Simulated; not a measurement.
# Relaxation around a Cu interstitial in CaO

A Cu interstitial in CaO, a crystal with space group Fm3̄m: charge state +1, in a supercell of 55 atoms. The atoms were relaxed with r²SCAN.

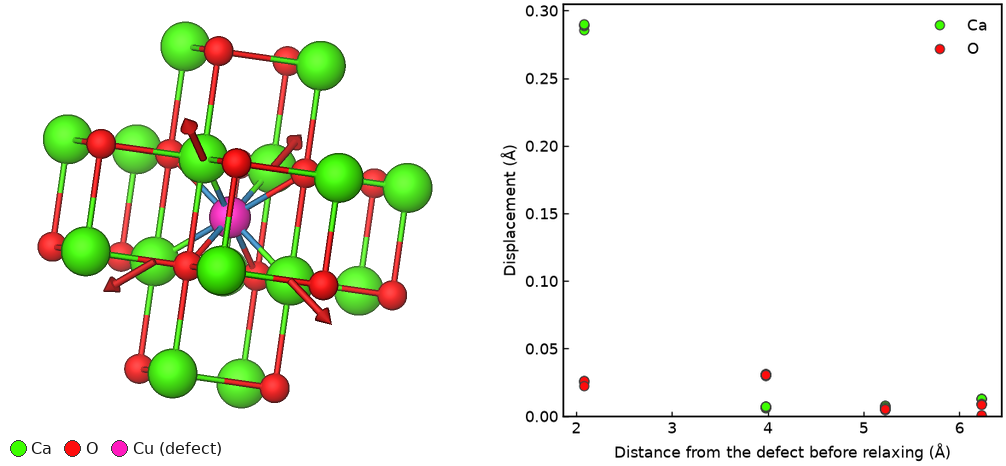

Left: the surroundings of the defect before relaxing, with arrows 5 times as long as the displacements. Right: how far each other atom moves.

The nearest neighbours of the Cu atom are four O and four Ca. Some of them move toward it and others away: O from 2.08 Å to 2.05 Å; Ca from 2.08 Å to 2.36–2.37 Å. The largest displacement of another atom is 0.29 Å; beyond 5.1 Å, half the shortest distance between a defect and its periodic image, no atom moves by more than 0.02 Å.

Cost of the run (relaxation of atoms, r2SCAN, Ca27CuO27, 55 atoms, charge +1, k-mesh 1×1×1, cutoff 500 eV): 97 s of wall time on 4 threads of Intel Xeon Platinum 8259CL at 2.50GHz (Skylake/Cascade Lake), shared host.
